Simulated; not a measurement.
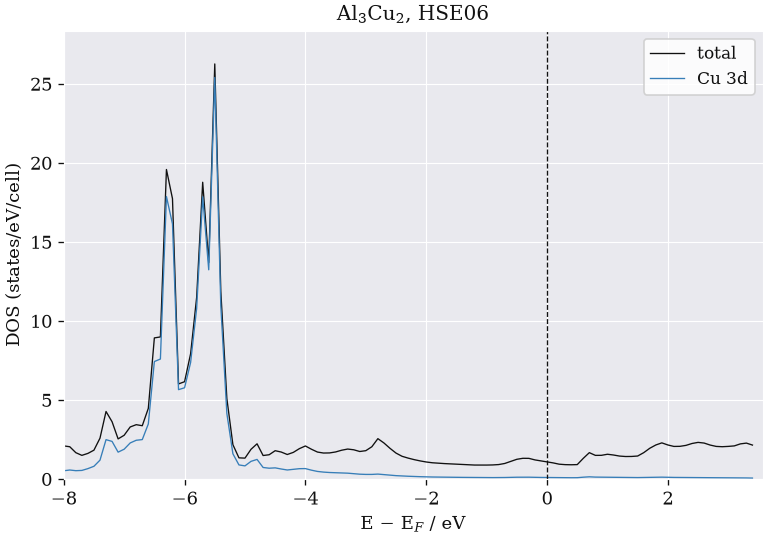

Density of states. Energies are counted from the Fermi level. The partial curves are projected on Löwdin-orthogonalised atomic shells.

This input was run:

```
crystal:
  lattice:
    - [4.1426523368, 0.0, 0.0]
    - [-2.0713261684, 3.5876421627, 0.0]
    - [0.0, 0.0, 5.0402725459]
  atoms:
    - { symbol: Al, position: [0.0, 0.0, 0.0] }
    - { symbol: Al, position: [0.3333333333, 0.6666666667, 0.3511894959] }
    - { symbol: Al, position: [0.6666666667, 0.3333333333, 0.6488105041] }
    - { symbol: Cu, position: [0.3333333333, 0.6666666667, 0.840175054] }
    - { symbol: Cu, position: [0.6666666667, 0.3333333333, 0.159824946] }
basis:
  ecutwfc: 420
kpoints:
  mp_grid: { grid: [6, 6, 6] }
  band_path:
    path:
      - [[0.0, 0.0, 0.0], [0.5, 0.0, 0.0], [0.33333333, 0.33333333, 0.0], [0.0, 0.0, 0.0], [0.0, 0.0, 0.5], [0.5, 0.0, 0.5], [0.33333333, 0.33333333, 0.5], [0.0, 0.0, 0.5]]
      - [[0.5, 0.0, 0.5], [0.5, 0.0, 0.0]]
      - [[0.33333333, 0.33333333, 0.5], [0.33333333, 0.33333333, 0.0]]
    npoints: 4
hamiltonian:
  xc: hse06
scf:
  occupations: { method: gaussian, width: 0.1 }
output:
  forces: true
  stress: true
  eigenvalues: true
  populations: true
  dos: { projected: true, de: 0.02 }
  bader: false
  write_density: true
  write_potential: true
  elf: true
  volumetric_format: npy
```

Run as:
```bash
dft run input.yaml --threads 2 --pin off --max-ram 5120MiB --backend cpu --events-out ev --progress --plain --runs-dir out
```

Q: Metal or insulator, and how many states lie at the Fermi level?

A: It is a metal. The density of states at the Fermi level is about 1.1 per eV and cell (mean within 0.25 eV), or 0.21 per atom.

Q: Which states dominate at the Fermi level?

A: By projected weight, the states within 0.3 eV of the Fermi level are Al 3p (65 %) and Al 3s (20 %).

Q: Where is the tallest peak in the window, and which states make it?

A: The tallest peak in the window is at −5.5 eV; by projected weight it is Cu 3d almost alone.

Q: Where is the centre of the Cu 3d band?

A: Over the range shown, the centre of the Cu 3d weight lies 5.7 eV below the Fermi level, and the shell is essentially full.

Run time: the HSE06 single point behind this (5 atoms in its input) took 7.2 min on 2 threads of Intel Xeon 6975P-C (Granite Rapids), with a peak memory of 2.8 GiB. The host was shared with other jobs. The program was a development build.
